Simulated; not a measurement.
# Counting the atoms in a cell of Pb₂Rh

Pb₂Rh in the tetragonal space group I4/mcm; a = 6.678 Å and c = 5.810 Å. The picture shows the structure after relaxing cell and atoms with PBEsol.

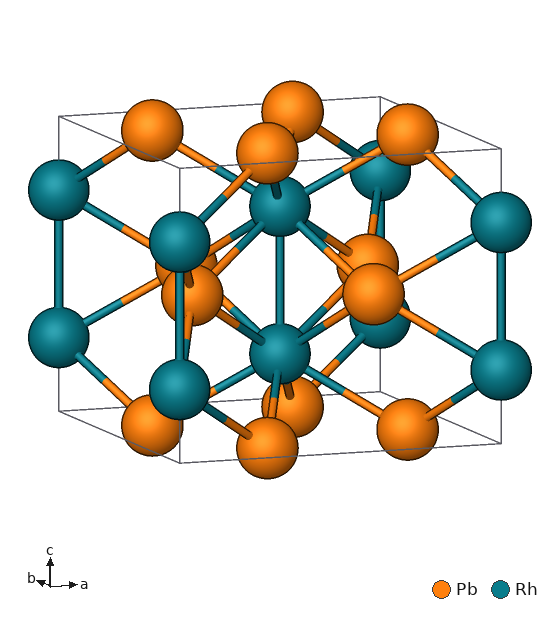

An atom on a face belongs half to this cell, one on an edge a quarter and one at a corner an eighth, since the neighbouring cells share it. That gives:

| element | place | drawn | share of each | atoms |
| --- | --- | --- | --- | --- |
| Pb | on a face | 8 | 1/2 | 4 |
| Pb | inside | 4 | 1 | 4 |
| Rh | on an edge | 8 | 1/4 | 2 |
| Rh | inside | 2 | 1 | 2 |

So the cell holds 8 Pb and 4 Rh, which is four formula units of Pb₂Rh.

Its volume is 259.05 Å³ and the atoms in it weigh 2069.22 u, so the density is 2069.22 × 1.6605 / 259.05 = 13.26 g/cm³.

Measured cost: 69 s on 8 threads of Arm Neoverse V2, shared host (cell relaxation, PBEsol, RhPb2, 6 atoms, k-mesh 8×8×8, cutoff 1197.3 eV).
